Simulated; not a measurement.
# Si3N4 (I-43d): the gap under strain at three levels

Aim: how the gap of Si3N4 (I-43d) follows strain, by a semilocal functional, a hybrid and G0W0.

Calculated with an electronic-structure code; a semilocal functional, HSE06 and G0W0, plane waves, PAW.

### Step 1. The starting structure

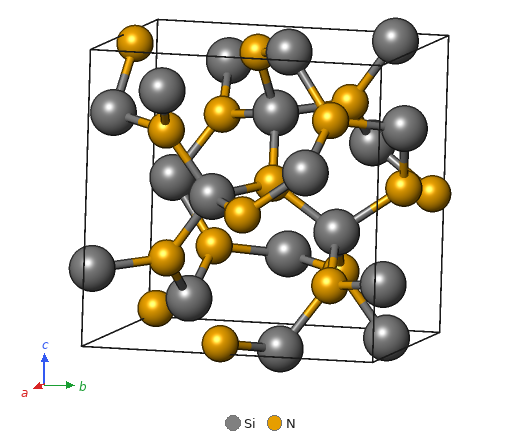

Start, viewed slightly off an axis; silicon grey, nitrogen orange. This picture shows the conventional cell, with its axes. Bonds to atoms that aren't drawn are left out. Some periodic images of atoms are drawn too.

As a file:

```
Si N
1.0
    -3.23735    3.23735    3.23735
     3.23735   -3.23735    3.23735
     3.23735    3.23735   -3.23735
Si N
6 8
Direct
  0.25000 0.12500 0.87500
  0.87500 0.25000 0.12500
  0.75000 0.37500 0.62500
  0.62500 0.75000 0.37500
  0.12500 0.87500 0.25000
  0.37500 0.62500 0.75000
  0.56280 0.56280 0.56280
  0.43720 0.50000 0.00000
  0.50000 0.00000 0.93720
  0.00000 0.43720 0.50000
  0.93720 0.50000 0.00000
  0.06280 0.06280 0.06280
  0.00000 0.93720 0.50000
  0.50000 0.00000 0.43720
```

The start is a cell from the Crystallography Open Database. This is not the form that Si3N4 usually takes at ambient conditions.

### Step 2. Unstrained: relaxing the ions

A relaxation at this level of theory: leftover forces would pass straight into the levels.

This step: DFT, LDA, plane waves, PAW; PAW set soft_1.

The input, input.yaml:

```yaml
crystal:
  lattice:
    - [-3.23735, 3.23735, 3.23735]
    - [3.23735, -3.23735, 3.23735]
    - [3.23735, 3.23735, -3.23735]
  atoms:
    - { symbol: Si, position: [0.25, 0.125, 0.875] }
    - { symbol: Si, position: [0.875, 0.25, 0.125] }
    - { symbol: Si, position: [0.75, 0.375, 0.625] }
    - { symbol: Si, position: [0.625, 0.75, 0.375] }
    - { symbol: Si, position: [0.125, 0.875, 0.25] }
    - { symbol: Si, position: [0.375, 0.625, 0.75] }
    - { symbol: "N", position: [0.5628, 0.5628, 0.5628] }
    - { symbol: "N", position: [0.4372, 0.5, 0.0] }
    - { symbol: "N", position: [0.5, 0.0, 0.9372] }
    - { symbol: "N", position: [0.0, 0.4372, 0.5] }
    - { symbol: "N", position: [0.9372, 0.5, 0.0] }
    - { symbol: "N", position: [0.0628, 0.0628, 0.0628] }
    - { symbol: "N", position: [0.0, 0.9372, 0.5] }
    - { symbol: "N", position: [0.5, 0.0, 0.4372] }
kpoints:
  mp_grid: { grid: [4, 4, 4] }
hamiltonian:
  xc: lda
  pseudopotentials: { kind: paw, paw: { folder: soft_1 }, xc_functional: pbe }
scf:
  occupations: { method: fermi_dirac, width: 0.02 }
relax:
  f_tol: 0.01
```

Command:

```console
> dft run input.yaml --threads 3 --pin off --max-ram 92160MiB --backend cuda --events-out ev --progress --plain --runs-dir out --devices 1 --max-vram 13GiB
```

Numbers of over 12 decimals in the logs are rounded to 6 here.

Output:

```text
GPUs: using 1 of 1 available (devices: 1).
Engine: dft, x86_64-unknown-linux-gnu
Pseudopotentials: kind: paw
Pseudopotential: Si, paw, valence charge 4, recommended cutoff 420 eV (normal), soft_1/Si.paw
Pseudopotential: N, paw, valence charge 5, recommended cutoff 420 eV (normal), soft_1/N.paw
Functional definition: SPW92
  exchange = slater_x
  correlation = pw_c
device memory: the entry about to start is reckoned to put 2.6 GiB on a device that reports 57.5 GiB free (of which the cap on the GPU budget leaves the run 13.0 GiB)
GPU FFT provider: cuFFT
GPU libraries: cuBLAS 13.8.2, cuFFT 12.4.0, cuSOLVER 12.3.4
Crystal: 14 atoms, lattice volume = 135.715 Å³
Basis set: ecut = 420 eV, 2659 PW (Γ)
Bands: 46, of which v1, the nominal top of the filled ones, is band 32 counted from 1 (31 counted from 0)
Symmetry: 24 space group operations
Space group: I-43d (ITA 220), of the structure as read, at distance tolerance 5.1e-5 Å
k-points: 8 of 64 (time reversal used)
Non-local potential: Si, projectors of the file, l = 0: 2, l = 1: 2, l = 2: 1
Non-local potential: N, projectors of the file, l = 0: 2, l = 1: 2, l = 2: 1
PAW form: soft (Blöchl's): semilocal exchange-correlation on the pseudo side does not see the compensation charge
PAW frozen core: Si, regenerated for the run's functional, and the local potential with it (the file was generated under x = pbe(κ = 0.804, μ = 0.219515), c = pbe(β = 0.066725))
PAW frozen core: N, regenerated for the run's functional, and the local potential with it (the file was generated under x = pbe(κ = 0.804, μ = 0.219515), c = pbe(β = 0.066725))
PAW one-centre angular grid: Si, 110 points (default); XC on 64 Gauss nodes
PAW one-centre angular grid: N, 110 points (default); XC on 64 Gauss nodes
Initial density: superposition of atomic densities (chi_scale 0.1, normalization cell, long waves kept (reshape's long-wave potential 0.00 eV rms))
Initial wavefunctions: pseudopotential atomic-orbital guess
GPU buffer pool allocated for 64000 grid points (all kernels)
GPU transforms: local potential and band sums: pruned to the plane-wave sphere, on 40×40×40
Functional: x = slater, c = lda
SCF iter   1: F=—  HF=-6670.343566 eV  |F-HF|=—  |Δ(HF+E_count)|=         —  Δρ=1.54e-1  dr2=3.34e1  ethr=3.10e-3  ⟨swp⟩=6.5  Hψ=1729  notcnv=0  defer=7
preconditioner: auto → Resta (q_TF=auto, 2.407 Å⁻¹)  ε∞=3.8  [insulator: Δε(μ)=5.767 eV  Ē_g=15.125 eV  σ=0.020 eV  W_gap=1.00  n_scr=42 (ndim 8)  ℏωp=25.5 eV  f_vac=0.000  D(μ)=0.00/eV (n_scr^D=0)  ε∞_Penn≈3.8]
SCF iter   2: F=—  HF=-6660.077498 eV  |F-HF|=—  |Δ(HF+E_count)|=    1.03e1  Δρ=4.96e-2  dr2=1.87e0  ethr=3.10e-3  ⟨swp⟩=4.2  Hψ=1008  notcnv=0  defer=52
[...]
relax step   1: F+E_penalty+E_count = -6659.51283996 eV  Δ(F+E_penalty+E_count) = +0.000e0 eV  max|allowed force component| = 2.058e-2 eV/Å  Δτ_max = 0.0000 Å  (7 SCF iters, dr2 threshold 2.50e-6 eV, accepted)
[...]
relax step   2: F+E_penalty+E_count = -6659.51337606 eV  Δ(F+E_penalty+E_count) = -5.361e-4 eV  max|allowed force component| = 1.288e-2 eV/Å  Δτ_max = 0.0023 Å  (4 SCF iters, accepted)
[...]
relax step   3: F+E_penalty+E_count = -6659.51371770 eV  Δ(F+E_penalty+E_count) = -3.416e-4 eV  max|allowed force component| = 7.721e-5 eV/Å  Δτ_max = 0.0039 Å  (5 SCF iters, accepted)
SCF converged after 5 iterations
Free energy (F): -6659.513718 eV
Harris-Foulkes:  -6659.513718 eV  (|F-HF|=3.81e-9)
Internal energy: -6659.513718 eV  (E = F + TS)
E sigma→0 (E₀):  -6659.513718 eV
Fermi energy:    11.028044 eV
--- Per-component energies (eV) ---
  E_band       = 122.862789
  E_kinetic    = 1325.031220
  E_local      = -1638.821168  (includes V_loc(G=0)·N_el)
  E_nonlocal   = 420.919357
  E_hartree    = 552.976776
  E_xc         = -817.975844
  E_vxc        = -903.232623  (∫ρ·V_xc dr)
  E_paw        = -3865.051089  (= ΣΔE_a)
  E_vpaw       = -186.993521  (= ΣTr[D̂ρ^β])
  E_aug_tail   = 0.007113  (compensation charges beyond the density's cutoff)
  E_ewald      = -2637.746420
  E_core_change = 1.146337  (= ΣΔE_core)
  E_smearing   = -0.000000  (= −TS)
  E_closure    = -0.000000  (closes the sum)
  Σ components = -6659.513718   (vs F -6659.513718, Δ=0.00e0)
--- Forces (eV/Å), atoms counted from 1 ---
  atom   1  Si    -0.00000000     0.00000000    -0.00000000
  atom   2  Si    -0.00000000    -0.00000000     0.00000000
  atom   3  Si    -0.00000000    -0.00000000    -0.00000000
  atom   4  Si    -0.00000000    -0.00000000     0.00000000
  atom   5  Si    -0.00000000    -0.00000000     0.00000000
  atom   6  Si    -0.00000000    -0.00000000     0.00000000
  atom   7  N     -0.00007721    -0.00007721    -0.00007721
  atom   8  N     -0.00007721     0.00007721     0.00007721
  atom   9  N      0.00007721     0.00007721    -0.00007721
  atom  10  N      0.00007721    -0.00007721     0.00007721
  atom  11  N     -0.00007721     0.00007721     0.00007721
  atom  12  N     -0.00007721    -0.00007721    -0.00007721
  atom  13  N      0.00007721    -0.00007721     0.00007721
  atom  14  N      0.00007721     0.00007721    -0.00007721
  max |Σ_I F_I| component: 2.69e-17 eV/Å
--- Relaxed structure (3 steps of the walk, 3 accepted, 0 SCFs on fresh bases) ---
  F+E_penalty+E_count = -6659.51371770 eV   max|allowed force component| = 7.721e-5 eV/Å
  atoms:
    - { symbol: Si, position: [0.25, 0.125000, 0.875] }
    - { symbol: Si, position: [0.875, 0.250000, 0.125] }
    - { symbol: Si, position: [0.75, 0.375, 0.625] }
    - { symbol: Si, position: [0.625000, 0.75, 0.375] }
    - { symbol: Si, position: [0.125, 0.875, 0.250000] }
    - { symbol: Si, position: [0.375, 0.625, 0.75] }
    - { symbol: N, position: [0.563904, 0.563904, 0.563904] }
    - { symbol: N, position: [0.436096, 0.5, 0.0] }
    - { symbol: N, position: [0.500000, 0.0, 0.936096] }
    - { symbol: N, position: [0.0, 0.436096, 0.5] }
    - { symbol: N, position: [0.936096, 0.500000, 0.0] }
    - { symbol: N, position: [0.063904, 0.063904, 0.063904] }
    - { symbol: N, position: [0.0, 0.936096, 0.500000] }
    - { symbol: N, position: [0.5, 0.0, 0.436096] }
```

It took 5 s on 1 × NVIDIA H100 80GB HBM3 (shared by 6 runs) with 3 threads of AMD EPYC 7R13 (Zen 3), shared host; peak memory 0.93 GiB.

Relaxation path:

```tsv
step	energy less that of the first step (eV)	largest force component (eV/Å)
1	0.0000	0.0206
2	-0.0005	0.0129
3	-0.0009	0.0001
```

The run keeps the 24 symmetry operations that it works with, so distortions that break them were not tested.

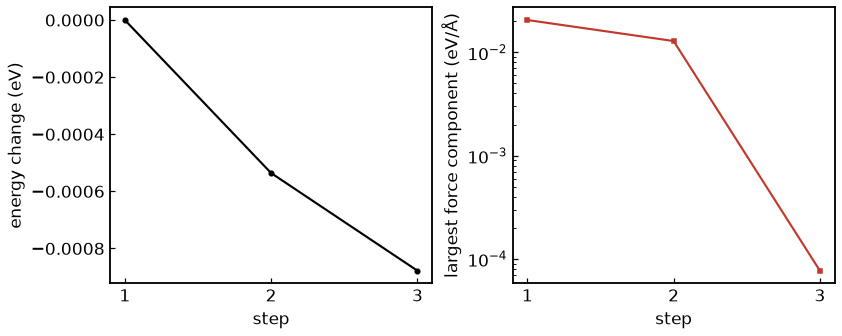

Energy and largest force along the relaxation.

### Step 3. Unstrained: LDA

The input, input.yaml:

```yaml
crystal:
  lattice:
    - [-3.23735, 3.23735, 3.23735]
    - [3.23735, -3.23735, 3.23735]
    - [3.23735, 3.23735, -3.23735]
  atoms:
    - { symbol: Si, position: [0.25, 0.125, 0.875] }
    - { symbol: Si, position: [0.875, 0.25, 0.125] }
    - { symbol: Si, position: [0.75, 0.375, 0.625] }
    - { symbol: Si, position: [0.625, 0.75, 0.375] }
    - { symbol: Si, position: [0.125, 0.875, 0.25] }
    - { symbol: Si, position: [0.375, 0.625, 0.75] }
    - { symbol: "N", position: [0.5639036683, 0.5639036683, 0.5639036683] }
    - { symbol: "N", position: [0.4360963317, 0.5, 0.0] }
    - { symbol: "N", position: [0.5, 0.0, 0.9360963317] }
    - { symbol: "N", position: [0.0, 0.4360963317, 0.5] }
    - { symbol: "N", position: [0.9360963317, 0.5, 0.0] }
    - { symbol: "N", position: [0.0639036683, 0.0639036683, 0.0639036683] }
    - { symbol: "N", position: [0.0, 0.9360963317, 0.5] }
    - { symbol: "N", position: [0.5, 0.0, 0.4360963317] }
kpoints:
  mp_grid: { grid: [6, 6, 6] }
  band_path:
    path:
      - [0.0, 0.0, 0.0]
      - [0.5, -0.5, 0.5]
      - [0.0, 0.0, 0.5]
      - [0.25, 0.25, 0.25]
      - [0.0, 0.3333333333, 0.3333333333]
      - [0.15, -0.15, 0.15]
      - [0.0, 0.0, 0.2]
    npoints: 1
hamiltonian:
  xc: lda
  pseudopotentials: { kind: paw, paw: { folder: soft_1 }, xc_functional: pbe }
scf:
  occupations: { method: fermi_dirac, width: 0.02 }
  n_extra_bands: 8
output:
  eigenvalues: true
  forces: true
  stress: true
```

Output:

```text
[...]
GPUs: using 1 of 1 available (devices: 1).
[...]
GPU FFT provider: cuFFT
GPU libraries: cuBLAS 13.8.2, cuFFT 12.4.0, cuSOLVER 12.3.4
Crystal: 14 atoms, lattice volume = 135.715 Å³
Basis set: ecut = 420 eV, 2659 PW (Γ)
Bands: 40, of which v1, the nominal top of the filled ones, is band 32 counted from 1 (31 counted from 0)
Symmetry: 24 space group operations
[...]
k-points: 16 of 216 (time reversal used)
[...]
GPU buffer pool allocated for 64000 grid points (all kernels)
[...]
SCF iter   1: F=—  HF=-6670.363768 eV  |F-HF|=—  |Δ(HF+E_count)|=         —  Δρ=1.54e-1  dr2=3.35e1  ethr=3.10e-3  ⟨swp⟩=7.8  Hψ=3140  notcnv=0
[...]
SCF iter   8: F=-6659.514460 eV  HF=-6659.514460 eV  |F-HF|=3.27e-11  |Δ(HF+E_count)|=   3.77e-9  Δρ=5.41e-7  dr2=3.17e-10  ethr=3.20e-11  ⟨swp⟩=1.9  Hψ=2126  notcnv=0
SCF 1 converged in 8 iterations: F = -6659.514460 eV  dr2 = 3.17e-10
[...]
NSCF: frozen V_eff on 7 k-points
SCF converged after 8 iterations
Free energy (F): -6659.514460 eV
[...]
Internal energy: -6659.514460 eV  (E = F + TS)
E sigma→0 (E₀):  -6659.514460 eV
Fermi energy:    11.033800 eV
[...]
--- Forces (eV/Å), atoms counted from 1 ---
  atom   1  Si    -0.00000000     0.00000000    -0.00000000
  atom   2  Si     0.00000000     0.00000000     0.00000000
  atom   3  Si    -0.00000000     0.00000000    -0.00000000
  atom   4  Si     0.00000000    -0.00000000     0.00000000
  atom   5  Si     0.00000000     0.00000000     0.00000000
  atom   6  Si     0.00000000     0.00000000    -0.00000000
  atom   7  N     -0.00003918    -0.00003918    -0.00003918
  atom   8  N     -0.00003918     0.00003918     0.00003918
  atom   9  N      0.00003918     0.00003918    -0.00003918
  atom  10  N      0.00003918    -0.00003918     0.00003918
  atom  11  N     -0.00003918     0.00003918     0.00003918
  atom  12  N     -0.00003918    -0.00003918    -0.00003918
  atom  13  N      0.00003918    -0.00003918     0.00003918
  atom  14  N      0.00003918     0.00003918    -0.00003918
  max |Σ_I F_I| component: 2.58e-16 eV/Å
--- Stress (GPa, compression-positive) ---
       -7.518848      -0.000000       0.000000
        0.000000      -7.518848       0.000000
       -0.000000       0.000000      -7.518848
  P = ⅓ Tr σ = -7.5188 GPa (-75.188 kbar)
--- Band table (eV; the first three rows and the last of 16) ---
  k-point 0: bands = [... 28 lower, 8.8858, 8.8858, 8.8858, 8.9803, 13.5355, 13.5355, 13.6128, 13.6128, ... 4 higher]
  k-point 1: bands = [... 28 lower, 8.5231, 8.7130, 8.9196, 8.9374, 13.0528, 13.2156, 13.8183, 14.0990, ... 4 higher]
  k-point 2: bands = [... 28 lower, 7.7120, 8.2303, 8.9945, 9.0005, 13.3612, 13.4369, 14.3381, 14.8177, ... 4 higher]
  k-point 15: bands = [... 28 lower, 7.1259, 7.1259, 7.8255, 7.8255, 14.2735, 14.2735, 14.2735, 14.2735, ... 4 higher]
```

It took 5.1 s on 1 × NVIDIA H100 80GB HBM3 (shared by 6 runs) with 3 threads; peak memory 0.9 GiB.

The column dr2 measures how far the density is from self-consistency, as an energy; F and HF (Harris–Foulkes) agree once it is small.

Numbers from this step:

```
pressure             : -7.519 GPa
gap                  : 3.917 eV
valence top at       : k = (0.000, 0.333, 0.333)
conduction bottom at : k = (0.150, -0.150, 0.150)
least direct gap     : 4.097 eV
```

The gap is indirect, with the least direct gap 0.18 eV higher. The pressure of -8 GPa says that this functional would shrink the cell; it is kept.

### Step 4. Unstrained: G0W0

Now the one-shot GW correction: screening in the RPA, then the self-energy of the levels asked for. This step takes PAW set soft_1 files.

This step: G0W0 on LDA, plane waves, PAW; PAW set soft_1.

input.yaml, the sections that differ from step 3:

```yaml
kpoints:
  mp_grid: { grid: [4, 4, 4] }
scf:
  occupations: { method: fixed }
gw:
  n_empty_bands: 510
  ecut_chi: 140
  qp_bands: [v4, c4]
  qp_kpoints: band_edges
  screening: { model: contour_deformation }
# crystal, hamiltonian: as in step 3
# output: removed
```

Output:

```text
GPUs: using 1 of 1 available (devices: 1).
[...]
GPU FFT provider: cuFFT
GPU libraries: cuBLAS 13.8.2, cuFFT 12.4.0, cuSOLVER 12.3.4
Crystal: 14 atoms, lattice volume = 135.715 Å³
Basis set: ecut = 420 eV, 2659 PW (Γ)
Bands: 46, of which v1, the nominal top of the filled ones, is band 32 counted from 1 (31 counted from 0)
Symmetry: 24 space group operations
[...]
k-points: 8 of 64 (time reversal used)
[...]
GPU buffer pool allocated for 64000 grid points (all kernels)
[...]
SCF iter   1: F=—  HF=-6670.364062 eV  |F-HF|=—  |Δ(HF+E_count)|=         —  Δρ=1.54e-1  dr2=3.35e1  ethr=3.10e-3  ⟨swp⟩=5.0  Hψ=1439  notcnv=0  defer=83
[...]
SCF iter   7: F=-6659.513718 eV  HF=-6659.513718 eV  |F-HF|=1.28e-8  |Δ(HF+E_count)|=   4.13e-7  Δρ=8.01e-6  dr2=4.91e-8  ethr=1.56e-10  ⟨swp⟩=13.5  Hψ=2229  notcnv=0
SCF 1 converged in 7 iterations: F = -6659.513718 eV  dr2 = 4.91e-8
[...]
G₀W₀ screening: q 1/8
[... further progress lines ...]
SCF converged after 7 iterations
Free energy (F): -6659.513718 eV
[...]
Internal energy: -6659.513718 eV  (E = F + TS)
E sigma→0 (E₀):  -6659.513718 eV
Fermi energy:    9.036803 eV
[...]
--- Band table (eV; the first three rows and the last of 8) ---
  k-point 0: bands = [... 28 lower, 8.8858, 8.8858, 8.8858, 8.9803, 13.5354, 13.5354, 13.6128, 13.6128, ... 10 higher]
  k-point 1: bands = [... 28 lower, 8.1452, 8.4796, 8.9559, 8.9665, 13.1037, 13.2506, 14.0503, 14.4469, ... 10 higher]
  k-point 2: bands = [... 28 lower, 7.7510, 7.7510, 9.0368, 9.0368, 13.8377, 13.8377, 14.8893, 14.8893, ... 10 higher]
  k-point 7: bands = [... 28 lower, 7.1259, 7.1259, 7.8255, 7.8255, 14.2735, 14.2735, 14.2735, 14.2735, ... 10 higher]
--- G₀W₀: contour deformation, 6 samples at zero and on the imaginary axis and 2 off it, 64 q-points, 510 empty bands' worth ---
  eigenvalues of the whole cell's RPA ε∞ on this k-mesh (on a slab, of 1 + 4πα/V) = 4.5324, 4.5324, 4.5324; static W/v taken at q = 0 is 0.220634
  bands read: the sum over 542 bands ends inside a degenerate multiplet in 2 slots, whose members it reads at an even weight; the widest, k=7: bands 539 to 544 (counted from 1) at 4/6 each
  gw.qp_kpoints: band_edges: 8 of 8 stored k-points solved, in 1 pass; an edge of the gap read off the rows below is read off those points alone
    ik  band        ε_KS         Σx   Σc(E_QP)       V_xc       Z   E_QP_lin       E_QP  E_QP is
     0    29      8.8858   -21.6196     3.1599   -17.7867  0.7857     8.2090     8.2128  root
     0    30      8.8858   -21.6196     3.1599   -17.7867  0.7857     8.2090     8.2128  root
     0    31      8.8858   -21.6196     3.1599   -17.7867  0.7857     8.2090     8.2128  root
     0    32      8.9803   -21.7011     3.2448   -17.7628  0.7853     8.2827     8.2868  root
     0    33     13.5354    -6.8949    -4.5003   -12.3817  0.8299    14.5287    14.5220  root
     0    34     13.5354    -6.8949    -4.5003   -12.3817  0.8299    14.5287    14.5220  root
     0    35     13.6128    -8.8552    -4.4891   -14.4001  0.8214    14.6762    14.6686  root
     0    36     13.6128    -8.8552    -4.4891   -14.4001  0.8214    14.6762    14.6686  root
[...]
7    33     14.2735    -6.8918    -4.6944   -12.5944  0.8258    15.2894    15.2817  root
     7    34     14.2735    -6.8918    -4.6944   -12.5944  0.8258    15.2894    15.2817  root
     7    35     14.2735    -6.8918    -4.6944   -12.5944  0.8258    15.2894    15.2817  root
     7    36     14.2735    -6.8918    -4.6944   -12.5944  0.8258    15.2894    15.2817  root
```

It took 19 s on 1 × NVIDIA H100 80GB HBM3 (shared by 6 runs) with 3 threads; peak memory 1.7 GiB.

Numbers from this step:

```
bands summed                                 : 542
RPA ε∞ on this mesh (eigenvalues)            : 4.532, 4.532, 4.532
plane waves in the screening matrix          : 531
q-points in the mesh                         : 64
G0W0 gap on the mesh                         : 5.553 eV
k of the valence top                         : 0, 0, -0.5
k of the conduction bottom                   : 0.25, 0.25, -0.25
starting gap on the mesh                     : 3.947 eV
Z at the valence top                         : 0.7856
Z at the conduction bottom                   : 0.8333
least direct G0W0 gap on the computed points : 5.790 eV
```

The gap on the mesh goes from 3.95 eV to 5.55 eV, a correction of +1.61 eV. Between the two edge states, bare exchange in place of the xc potential would open the gap by 9.22 eV, and correlation takes back 7.62 eV. The start differs from the 3.92 eV found before because this mesh misses an edge.

[end of part 1 of 5]

[Paths, hosts, dates, memory and timing lines, banners, echoed tables and standing remarks are left out of the program output.]

[Logs are printed without paths, hosts, clocks, repeated set-up lines and the standing remarks that a program may print on its own settings, such as how far it seeks lower states.]

[Runs of the session that timed out or met a known fault of the program may be left out.]

[Cells called generated may have been cut or substituted from an entry of the Crystallography Open Database or the Materials Project.]

[Hosts, paths, dates, database ids (printed as entryN), source tags and the programs' standing remarks are cut or masked in the printed files.]
